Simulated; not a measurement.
**NaSe (doublet): PBE, BLYP, r2SCAN, B97M-V, PBE0, B3LYP, wB97M-V over vertical spin and charge gaps, def2-QZVPP**

Aim: run NaSe (doublet) with these functionals over vertical spin and charge gaps, and hold them against the top wave-function level at the same points.

Method: def2-QZVPP, all electrons in the functionals; program: unnamed code, Gaussian basis.

Plan: PBE, BLYP, r2SCAN, B97M-V, PBE0, B3LYP, wB97M-V, at charge 0, doublet; charge 0, quartet; charge 1, singlet; charge 1, triplet.

8 further runs of the same task are left out: 8 set aside as unsound or not needed.

### 1 The system

The geometry is a PBE0/def2-TZVP stationary point (not a proven minimum). No spin-orbit coupling is included. The filled d shell of Se may be among the frozen orbitals whatever the setting's name suggests; the logs give the count.

2 atoms, charge 0, spin multiplicity 2.

Atoms are counted from 1 here; the program's logs count them from 0.

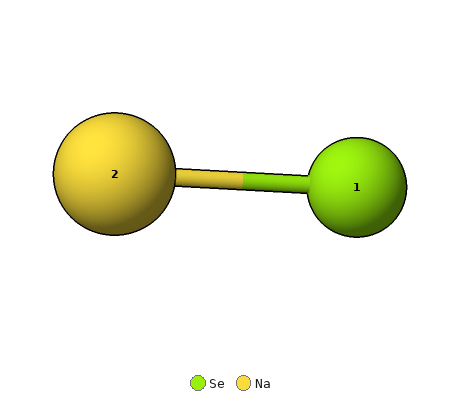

The geometry (selenium green, sodium yellow); atoms are numbered from 1 in the order of the file.

Geometry (Å):

| atom | x (Å) | y (Å) | z (Å) |
| --- | --- | --- | --- |
| Se1 | 0.0000 | 0.0000 | 0.0000 |
| Na2 | 0.0000 | 0.0000 | 2.6040 |

No dispersion term is added; B97M-V, wB97M-V hold VV10 nonlocal correlation. B3LYP takes the VWN-RPA correlation.

The geometry shown and the zero of energy belong to the point charge 0, doublet. The yardstick, RCCSD(T), and other wave-function levels (R restricted, U unrestricted, valence and pair active spaces) come from earlier runs.

### 2 PBE, charge 0, doublet

in.yaml reads:

```yaml
crystal:
  periodic: [false, false, false]
  atoms:
    - {symbol: Se, position_ang: [0.000000, 0.000000, 0.000000]}
    - {symbol: Na, position_ang: [0.000000, 0.000000, 2.604000]}
basis:
  gaussian: {orbitals: "def2-QZVPP.json"}
magnetization: {spin_polarized: true, initial_magnetization: 1}
hamiltonian: {xc: {name: PBE}}
output: {orbitals: {seedname: orbitals}}
```

Run with:

```console
dft run in.yaml --threads 1 --pin off --events-out ev --progress --plain --max-ram 2393MiB
```

Output (excerpt; [...] marks lines left out):

```text
Functional definition: PBE
  name "PBE"
  cite "Perdew, Burke & Ernzerhof, Phys. Rev. Lett. 77, 3865 (1996) doi:10.1103/PhysRevLett.77.3865"
  parent pbe
[...]
839 factors; their error is unknown
[...]
mean field -69754.65285321 eV, -2563.4362109535 hartree, gradient 2.5e-5 eV, S^2 0.754623; 6 other end points of the search recorded, 0 dependent functions left out
reference -69754.65291050 eV, -2563.4362130589 hartree; 23, 22 occupied and 124, 125 virtual orbitals, 839 factors
Total energy: -69754.65291050 eV, -2563.4362130589 hartree
```

Wall time 18 s (1 thread of Arm Neoverse V1, shared host); peak memory 0.31 GiB.

From the report: ⟨S²⟩ of the determinant 0.755 (pure doublet: 0.75).

### 3 PBE, charge 0, quartet

Changes to in.yaml since step 2:

```diff
@@ -7,3 +7,3 @@
   gaussian: {orbitals: "def2-QZVPP.json"}
-magnetization: {spin_polarized: true, initial_magnetization: 1}
+magnetization: {spin_polarized: true, initial_magnetization: 3}
 hamiltonian: {xc: {name: PBE}}
```

Launched as before.

Output (excerpt; [...] marks lines left out):

```text
Functional definition: PBE
  name "PBE"
  cite "Perdew, Burke & Ernzerhof, Phys. Rev. Lett. 77, 3865 (1996) doi:10.1103/PhysRevLett.77.3865"
  parent pbe
[...]
839 factors; their error is unknown
[...]
mean field -69751.90383184 eV, -2563.3351862818 hartree, gradient 3.8e-6 eV, S^2 3.752903; 5 other end points of the search recorded, 0 dependent functions left out
reference -69751.90388236 eV, -2563.3351881383 hartree; 24, 21 occupied and 123, 126 virtual orbitals, 839 factors
Total energy: -69751.90388236 eV, -2563.3351881383 hartree
```

It took 14 s on 1 thread of Arm Neoverse V1, shared host; peak memory 0.3 GiB.

From the report: ⟨S²⟩ of the determinant 3.753 (pure quartet: 3.75).

From charge 0, doublet: +63.4 kcal/mol.

### 4 PBE, charge 1, singlet

Changes to in.yaml since step 3:

```diff
@@ -7,3 +7,4 @@
   gaussian: {orbitals: "def2-QZVPP.json"}
-magnetization: {spin_polarized: true, initial_magnetization: 3}
+total_charge: 1
+magnetization: {spin_polarized: true, initial_magnetization: 0}
 hamiltonian: {xc: {name: PBE}}
```

Launched as before.

Output (excerpt; [...] marks lines left out):

```text
Functional definition: PBE
  name "PBE"
  cite "Perdew, Burke & Ernzerhof, Phys. Rev. Lett. 77, 3865 (1996) doi:10.1103/PhysRevLett.77.3865"
  parent pbe
[...]
839 factors; their error is unknown
[...]
mean field -69746.97787533 eV, -2563.1541607189 hartree, gradient 1.7e-6 eV, S^2 1.005899; 13 other end points of the search recorded, 0 dependent functions left out
reference -69746.97790815 eV, -2563.1541619247 hartree; 22, 22 occupied and 125, 125 virtual orbitals, 839 factors
Total energy: -69746.97790815 eV, -2563.1541619247 hartree
```

It took 39 s on 1 thread of Arm Neoverse V1, shared host; peak memory 0.32 GiB.

From the report: ⟨S²⟩ of the determinant 1.006 (pure singlet: 0.00). The determinant is far from a pure spin state, so its energy mixes those of several spin states (harmless only where they are near-degenerate, as at dissociation).

From charge 0, doublet: +177.0 kcal/mol.

### 5 PBE, charge 1, triplet

Changes to in.yaml since step 4:

```diff
@@ -8,3 +8,3 @@
 total_charge: 1
-magnetization: {spin_polarized: true, initial_magnetization: 0}
+magnetization: {spin_polarized: true, initial_magnetization: 2}
 hamiltonian: {xc: {name: PBE}}
```

The command is unchanged.

Output (excerpt; [...] marks lines left out):

```text
Functional definition: PBE
  name "PBE"
  cite "Perdew, Burke & Ernzerhof, Phys. Rev. Lett. 77, 3865 (1996) doi:10.1103/PhysRevLett.77.3865"
  parent pbe
[...]
839 factors; their error is unknown
[...]
mean field -69747.35411312 eV, -2563.1679872027 hartree, gradient 3.2e-5 eV, S^2 2.003475; 5 other end points of the search recorded, 0 dependent functions left out
reference -69747.35414747 eV, -2563.1679884648 hartree; 23, 21 occupied and 124, 126 virtual orbitals, 839 factors
Total energy: -69747.35414747 eV, -2563.1679884648 hartree
```

Wall time 14 s (1 thread of Arm Neoverse V1, shared host); peak memory 0.27 GiB.

From the report: ⟨S²⟩ of the determinant 2.003 (pure triplet: 2.00).

From charge 0, doublet: +168.3 kcal/mol.

### 6 BLYP, charge 0, doublet

in.yaml reads:

```yaml
crystal:
  periodic: [false, false, false]
  atoms:
    - {symbol: Se, position_ang: [0.000000, 0.000000, 0.000000]}
    - {symbol: Na, position_ang: [0.000000, 0.000000, 2.604000]}
basis:
  gaussian: {orbitals: "def2-QZVPP.json"}
magnetization: {spin_polarized: true, initial_magnetization: 1}
hamiltonian: {xc: {name: BLYP}}
```

Same command.

Output (excerpt; [...] marks lines left out):

```text
Functional definition: BLYP
  name "BLYP"
  cite "Becke, Phys. Rev. A 38, 3098 (1988) doi:10.1103/PhysRevA.38.3098"
  cite "Lee, Yang & Parr, Phys. Rev. B 37, 785 (1988) doi:10.1103/PhysRevB.37.785"
[...]
839 factors; their error is unknown
[...]
mean field -69768.82201026 eV, -2563.9569178709 hartree, gradient 3.4e-5 eV, S^2 0.753619; 10 other end points of the search recorded, 0 dependent functions left out
reference -69768.82229803 eV, -2563.9569284464 hartree; 23, 22 occupied and 124, 125 virtual orbitals, 839 factors
Total energy: -69768.82229803 eV, -2563.9569284464 hartree
```

It took 35 s on 1 thread of Arm Neoverse V1, shared host; peak memory 0.3 GiB.

From the report: ⟨S²⟩ of the determinant 0.754 (pure doublet: 0.75).

### 7 BLYP, charge 0, quartet

Changes to in.yaml since step 6:

```diff
@@ -7,3 +7,3 @@
   gaussian: {orbitals: "def2-QZVPP.json"}
-magnetization: {spin_polarized: true, initial_magnetization: 1}
+magnetization: {spin_polarized: true, initial_magnetization: 3}
 hamiltonian: {xc: {name: BLYP}}
```

Same command.

Output (excerpt; [...] marks lines left out):

```text
Functional definition: BLYP
  name "BLYP"
  cite "Becke, Phys. Rev. A 38, 3098 (1988) doi:10.1103/PhysRevA.38.3098"
  cite "Lee, Yang & Parr, Phys. Rev. B 37, 785 (1988) doi:10.1103/PhysRevB.37.785"
[...]
839 factors; their error is unknown
[...]
mean field -69766.02543517 eV, -2563.8541456321 hartree, gradient 5.6e-6 eV, S^2 3.752099; 5 other end points of the search recorded, 0 dependent functions left out
reference -69766.02568353 eV, -2563.8541547591 hartree; 24, 21 occupied and 123, 126 virtual orbitals, 839 factors
Total energy: -69766.02568353 eV, -2563.8541547591 hartree
```

Run time: 19 s. Hardware: 1 thread of Arm Neoverse V1, shared host; peak memory 0.31 GiB.

From the report: ⟨S²⟩ of the determinant 3.752 (pure quartet: 3.75).

From charge 0, doublet: +64.5 kcal/mol.

### 8 BLYP, charge 1, singlet

Changes to in.yaml since step 7:

```diff
@@ -7,3 +7,4 @@
   gaussian: {orbitals: "def2-QZVPP.json"}
-magnetization: {spin_polarized: true, initial_magnetization: 3}
+total_charge: 1
+magnetization: {spin_polarized: true, initial_magnetization: 0}
 hamiltonian: {xc: {name: BLYP}}
```

The command is unchanged.

Output (excerpt; [...] marks lines left out):

```text
Functional definition: BLYP
  name "BLYP"
  cite "Becke, Phys. Rev. A 38, 3098 (1988) doi:10.1103/PhysRevA.38.3098"
  cite "Lee, Yang & Parr, Phys. Rev. B 37, 785 (1988) doi:10.1103/PhysRevB.37.785"
[...]
839 factors; their error is unknown
[...]
mean field -69761.24778177 eV, -2563.6785701079 hartree, gradient 1.6e-5 eV, S^2 1.004258; 13 other end points of the search recorded, 0 dependent functions left out
reference -69761.24803883 eV, -2563.6785795548 hartree; 22, 22 occupied and 125, 125 virtual orbitals, 839 factors
Total energy: -69761.24803883 eV, -2563.6785795548 hartree
```

Run time: 41 s. Hardware: 1 thread of Arm Neoverse V1, shared host; peak memory 0.32 GiB.

From the report: ⟨S²⟩ of the determinant 1.004 (pure singlet: 0.00). The determinant is far from a pure spin state, so its energy mixes those of several spin states (harmless only where they are near-degenerate, as at dissociation).

From charge 0, doublet: +174.7 kcal/mol.

### 9 BLYP, charge 1, triplet

Changes to in.yaml since step 8:

```diff
@@ -8,3 +8,3 @@
 total_charge: 1
-magnetization: {spin_polarized: true, initial_magnetization: 0}
+magnetization: {spin_polarized: true, initial_magnetization: 2}
 hamiltonian: {xc: {name: BLYP}}
```

Same command.

Output (excerpt; [...] marks lines left out):

```text
Functional definition: BLYP
  name "BLYP"
  cite "Becke, Phys. Rev. A 38, 3098 (1988) doi:10.1103/PhysRevA.38.3098"
  cite "Lee, Yang & Parr, Phys. Rev. B 37, 785 (1988) doi:10.1103/PhysRevB.37.785"
[...]
839 factors; their error is unknown
[...]
mean field -69761.54783856 eV, -2563.6895969915 hartree, gradient 1.2e-5 eV, S^2 2.002655; 5 other end points of the search recorded, 0 dependent functions left out
reference -69761.54809881 eV, -2563.6896065555 hartree; 23, 21 occupied and 124, 126 virtual orbitals, 839 factors
Total energy: -69761.54809881 eV, -2563.6896065555 hartree
```

Wall time 15 s (1 thread of Arm Neoverse V1, shared host); peak memory 0.27 GiB.

From the report: ⟨S²⟩ of the determinant 2.003 (pure triplet: 2.00).

From charge 0, doublet: +167.7 kcal/mol.

### 10 r2SCAN, charge 0, doublet

in.yaml reads:

```yaml
crystal:
  periodic: [false, false, false]
  atoms:
    - {symbol: Se, position_ang: [0.000000, 0.000000, 0.000000]}
    - {symbol: Na, position_ang: [0.000000, 0.000000, 2.604000]}
basis:
  gaussian: {orbitals: "def2-QZVPP.json"}
magnetization: {spin_polarized: true, initial_magnetization: 1}
hamiltonian: {xc: {name: r2SCAN}}
```

Same command.

Output (excerpt; [...] marks lines left out):

```text
Functional definition: r2SCAN
  name "r2SCAN"
  cite "Furness, Kaplan, Ning, Perdew & Sun, J. Phys. Chem. Lett. 11, 8208 (2020) doi:10.1021/acs.jpclett.0c02405"
  cite "Furness, Kaplan, Ning, Perdew & Sun, J. Phys. Chem. Lett. 11, 9248 (2020) doi:10.1021/acs.jpclett.0c03077"
  parent r2scan
[...]
839 factors; their error is unknown
[...]
mean field -69766.45374691 eV, -2563.8698857982 hartree, gradient 1.8e-5 eV, S^2 0.756537; 6 other end points of the search recorded, 0 dependent functions left out
reference -69766.45378282 eV, -2563.8698871179 hartree; 23, 22 occupied and 124, 125 virtual orbitals, 839 factors
Total energy: -69766.45378282 eV, -2563.8698871179 hartree
```

Wall time 35 s (1 thread of Arm Neoverse V1, shared host); peak memory 0.32 GiB.

From the report: ⟨S²⟩ of the determinant 0.757 (pure doublet: 0.75).

### 11 r2SCAN, charge 0, quartet

Changes to in.yaml since step 10:

```diff
@@ -7,3 +7,3 @@
   gaussian: {orbitals: "def2-QZVPP.json"}
-magnetization: {spin_polarized: true, initial_magnetization: 1}
+magnetization: {spin_polarized: true, initial_magnetization: 3}
 hamiltonian: {xc: {name: r2SCAN}}
```

The command is unchanged.

Output (excerpt; [...] marks lines left out):

```text
Functional definition: r2SCAN
  name "r2SCAN"
  cite "Furness, Kaplan, Ning, Perdew & Sun, J. Phys. Chem. Lett. 11, 8208 (2020) doi:10.1021/acs.jpclett.0c02405"
  cite "Furness, Kaplan, Ning, Perdew & Sun, J. Phys. Chem. Lett. 11, 9248 (2020) doi:10.1021/acs.jpclett.0c03077"
  parent r2scan
[...]
839 factors; their error is unknown
[...]
mean field -69763.63030406 eV, -2563.7661261873 hartree, gradient 8.7e-6 eV, S^2 3.755444; 5 other end points of the search recorded, 0 dependent functions left out
reference -69763.63034858 eV, -2563.7661278233 hartree; 24, 21 occupied and 123, 126 virtual orbitals, 839 factors
Total energy: -69763.63034858 eV, -2563.7661278233 hartree
```

It took 51 s on 1 thread of Arm Neoverse V1, shared host; peak memory 0.37 GiB.

From the report: ⟨S²⟩ of the determinant 3.755 (pure quartet: 3.75).

From charge 0, doublet: +65.1 kcal/mol.

### 12 r2SCAN, charge 1, singlet

Changes to in.yaml since step 11:

```diff
@@ -7,3 +7,4 @@
   gaussian: {orbitals: "def2-QZVPP.json"}
-magnetization: {spin_polarized: true, initial_magnetization: 3}
+total_charge: 1
+magnetization: {spin_polarized: true, initial_magnetization: 0}
 hamiltonian: {xc: {name: r2SCAN}}
```

The command is unchanged.

Output (excerpt; [...] marks lines left out):

```text
Functional definition: r2SCAN
  name "r2SCAN"
  cite "Furness, Kaplan, Ning, Perdew & Sun, J. Phys. Chem. Lett. 11, 8208 (2020) doi:10.1021/acs.jpclett.0c02405"
  cite "Furness, Kaplan, Ning, Perdew & Sun, J. Phys. Chem. Lett. 11, 9248 (2020) doi:10.1021/acs.jpclett.0c03077"
  parent r2scan
[...]
839 factors; their error is unknown
[...]
mean field -69758.87513686 eV, -2563.5913770159 hartree, gradient 2.3e-5 eV, S^2 1.012232; 11 other end points of the search recorded, 0 dependent functions left out
reference -69758.87514919 eV, -2563.5913774689 hartree; 22, 22 occupied and 125, 125 virtual orbitals, 839 factors
Total energy: -69758.87514919 eV, -2563.5913774689 hartree
```

Run time: 95 s. Hardware: 1 thread of Arm Neoverse V1, shared host; peak memory 0.37 GiB.

From the report: ⟨S²⟩ of the determinant 1.012 (pure singlet: 0.00). The determinant is far from a pure spin state, so its energy mixes those of several spin states (harmless only where they are near-degenerate, as at dissociation).

From charge 0, doublet: +174.8 kcal/mol.

### 13 r2SCAN, charge 1, triplet

Changes to in.yaml since step 12:

```diff
@@ -8,3 +8,3 @@
 total_charge: 1
-magnetization: {spin_polarized: true, initial_magnetization: 0}
+magnetization: {spin_polarized: true, initial_magnetization: 2}
 hamiltonian: {xc: {name: r2SCAN}}
```

The command is unchanged.

Output (excerpt; [...] marks lines left out):

```text
Functional definition: r2SCAN
  name "r2SCAN"
  cite "Furness, Kaplan, Ning, Perdew & Sun, J. Phys. Chem. Lett. 11, 8208 (2020) doi:10.1021/acs.jpclett.0c02405"
  cite "Furness, Kaplan, Ning, Perdew & Sun, J. Phys. Chem. Lett. 11, 9248 (2020) doi:10.1021/acs.jpclett.0c03077"
  parent r2scan
[...]
839 factors; their error is unknown
[...]
mean field -69759.23291432 eV, -2563.6045250949 hartree, gradient 1.3e-5 eV, S^2 2.005948; 5 other end points of the search recorded, 0 dependent functions left out
reference -69759.23292684 eV, -2563.6045255551 hartree; 23, 21 occupied and 124, 126 virtual orbitals, 839 factors
Total energy: -69759.23292684 eV, -2563.6045255551 hartree
```

It took 28 s on 1 thread of Arm Neoverse V1, shared host; peak memory 0.31 GiB.

From the report: ⟨S²⟩ of the determinant 2.006 (pure triplet: 2.00).

From charge 0, doublet: +166.5 kcal/mol.

### 14 B97M-V, charge 0, doublet

in.yaml reads:

```yaml
crystal:
  periodic: [false, false, false]
  atoms:
    - {symbol: Se, position_ang: [0.000000, 0.000000, 0.000000]}
    - {symbol: Na, position_ang: [0.000000, 0.000000, 2.604000]}
basis:
  gaussian: {orbitals: "def2-QZVPP.json"}
magnetization: {spin_polarized: true, initial_magnetization: 1}
hamiltonian: {xc: {name: B97M-V}}
```

The command is unchanged.

Output (excerpt; [...] marks lines left out):

```text
Functional definition: B97M-V
  name "B97M-V"
  cite "Mardirossian & Head-Gordon, J. Chem. Phys. 142, 074111 (2015) doi:10.1063/1.4907719"
  cite "Becke, J. Chem. Phys. 107, 8554 (1997) doi:10.1063/1.475007"
  cite "Vydrov & Van Voorhis, J. Chem. Phys. 133, 244103 (2010) doi:10.1063/1.3521275"
  # Of w^i u^j: cxij and so on, Table III.
[...]
  gx(w, u) = cx00 + cx01*u + cx02*u^2 + (cx10 + cx11*u)*w
[...]
  gos(w, u) = cos00 + cos01*u + cos03*u^3 + cos10*w + cos32*w^3*u^2
[...]
      + integral(e_c_pw_mod_opposite_spin*gos(b97_w_opposite, b97_u_opposite)) + vv10(b, c)
839 factors; their error is unknown
[...]
mean field -69754.46252211 eV, -2563.4292164146 hartree, gradient 1.0e-5 eV, S^2 0.757055; 7 other end points of the search recorded, 0 dependent functions left out
reference -69754.46260409 eV, -2563.4292194275 hartree; 23, 22 occupied and 124, 125 virtual orbitals, 839 factors
Total energy: -69754.46260409 eV, -2563.4292194275 hartree
```

Run time: 59 s. Hardware: 1 thread of Arm Neoverse V1, shared host; peak memory 0.41 GiB.

From the report: ⟨S²⟩ of the determinant 0.757 (pure doublet: 0.75).

### 15 B97M-V, charge 0, quartet

Changes to in.yaml since step 14:

```diff
@@ -7,3 +7,3 @@
   gaussian: {orbitals: "def2-QZVPP.json"}
-magnetization: {spin_polarized: true, initial_magnetization: 1}
+magnetization: {spin_polarized: true, initial_magnetization: 3}
 hamiltonian: {xc: {name: B97M-V}}
```

The command is unchanged.

Output (excerpt; [...] marks lines left out):

```text
Functional definition: B97M-V
  name "B97M-V"
  cite "Mardirossian & Head-Gordon, J. Chem. Phys. 142, 074111 (2015) doi:10.1063/1.4907719"
  cite "Becke, J. Chem. Phys. 107, 8554 (1997) doi:10.1063/1.475007"
  cite "Vydrov & Van Voorhis, J. Chem. Phys. 133, 244103 (2010) doi:10.1063/1.3521275"
  # Of w^i u^j: cxij and so on, Table III.
[...]
  gx(w, u) = cx00 + cx01*u + cx02*u^2 + (cx10 + cx11*u)*w
[...]
  gos(w, u) = cos00 + cos01*u + cos03*u^3 + cos10*w + cos32*w^3*u^2
[...]
      + integral(e_c_pw_mod_opposite_spin*gos(b97_w_opposite, b97_u_opposite)) + vv10(b, c)
839 factors; their error is unknown
[...]
mean field -69751.77903843 eV, -2563.3306002085 hartree, gradient 5.4e-6 eV, S^2 3.755051; 4 other end points of the search recorded, 0 dependent functions left out
reference -69751.77910909 eV, -2563.3306028051 hartree; 24, 21 occupied and 123, 126 virtual orbitals, 839 factors
Total energy: -69751.77910909 eV, -2563.3306028051 hartree
```

Wall time 46 s (1 thread of Arm Neoverse V1, shared host); peak memory 0.44 GiB.

From the report: ⟨S²⟩ of the determinant 3.755 (pure quartet: 3.75).

From charge 0, doublet: +61.9 kcal/mol.

### 16 B97M-V, charge 1, singlet

Changes to in.yaml since step 15:

```diff
@@ -7,3 +7,4 @@
   gaussian: {orbitals: "def2-QZVPP.json"}
-magnetization: {spin_polarized: true, initial_magnetization: 3}
+total_charge: 1
+magnetization: {spin_polarized: true, initial_magnetization: 0}
 hamiltonian: {xc: {name: B97M-V}}
```

Launched as before.

Output (excerpt; [...] marks lines left out):

```text
Functional definition: B97M-V
  name "B97M-V"
  cite "Mardirossian & Head-Gordon, J. Chem. Phys. 142, 074111 (2015) doi:10.1063/1.4907719"
  cite "Becke, J. Chem. Phys. 107, 8554 (1997) doi:10.1063/1.475007"
  cite "Vydrov & Van Voorhis, J. Chem. Phys. 133, 244103 (2010) doi:10.1063/1.3521275"
  # Of w^i u^j: cxij and so on, Table III.
[...]
  gx(w, u) = cx00 + cx01*u + cx02*u^2 + (cx10 + cx11*u)*w
[...]
  gos(w, u) = cos00 + cos01*u + cos03*u^3 + cos10*w + cos32*w^3*u^2
[...]
      + integral(e_c_pw_mod_opposite_spin*gos(b97_w_opposite, b97_u_opposite)) + vv10(b, c)
839 factors; their error is unknown
[...]
mean field -69746.88216332 eV, -2563.1506433672 hartree, gradient 1.6e-5 eV, S^2 1.008960; 9 other end points of the search recorded, 0 dependent functions left out
reference -69746.88220931 eV, -2563.1506450573 hartree; 22, 22 occupied and 125, 125 virtual orbitals, 839 factors
Total energy: -69746.88220931 eV, -2563.1506450573 hartree
```

Wall time 2.1 min (1 thread of Arm Neoverse V1, shared host); peak memory 0.46 GiB.

From the report: ⟨S²⟩ of the determinant 1.009 (pure singlet: 0.00). The determinant is far from a pure spin state, so its energy mixes those of several spin states (harmless only where they are near-degenerate, as at dissociation).

From charge 0, doublet: +174.8 kcal/mol.

### 17 B97M-V, charge 1, triplet

Changes to in.yaml since step 16:

```diff
@@ -8,3 +8,3 @@
 total_charge: 1
-magnetization: {spin_polarized: true, initial_magnetization: 0}
+magnetization: {spin_polarized: true, initial_magnetization: 2}
 hamiltonian: {xc: {name: B97M-V}}
```

The command is unchanged.

Output (excerpt; [...] marks lines left out):

```text
Functional definition: B97M-V
  name "B97M-V"
  cite "Mardirossian & Head-Gordon, J. Chem. Phys. 142, 074111 (2015) doi:10.1063/1.4907719"
  cite "Becke, J. Chem. Phys. 107, 8554 (1997) doi:10.1063/1.475007"
  cite "Vydrov & Van Voorhis, J. Chem. Phys. 133, 244103 (2010) doi:10.1063/1.3521275"
  # Of w^i u^j: cxij and so on, Table III.
[...]
  gx(w, u) = cx00 + cx01*u + cx02*u^2 + (cx10 + cx11*u)*w
[...]
  gos(w, u) = cos00 + cos01*u + cos03*u^3 + cos10*w + cos32*w^3*u^2
[...]
      + integral(e_c_pw_mod_opposite_spin*gos(b97_w_opposite, b97_u_opposite)) + vv10(b, c)
839 factors; their error is unknown
[...]
mean field -69747.29752443 eV, -2563.1659076067 hartree, gradient 9.9e-6 eV, S^2 2.005491; 5 other end points of the search recorded, 0 dependent functions left out
reference -69747.29757183 eV, -2563.1659093486 hartree; 23, 21 occupied and 124, 126 virtual orbitals, 839 factors
Total energy: -69747.29757183 eV, -2563.1659093486 hartree
```

Run time: 44 s. Hardware: 1 thread of Arm Neoverse V1, shared host; peak memory 0.4 GiB.

From the report: ⟨S²⟩ of the determinant 2.005 (pure triplet: 2.00).

From charge 0, doublet: +165.2 kcal/mol.

[end of part 1 of 2]
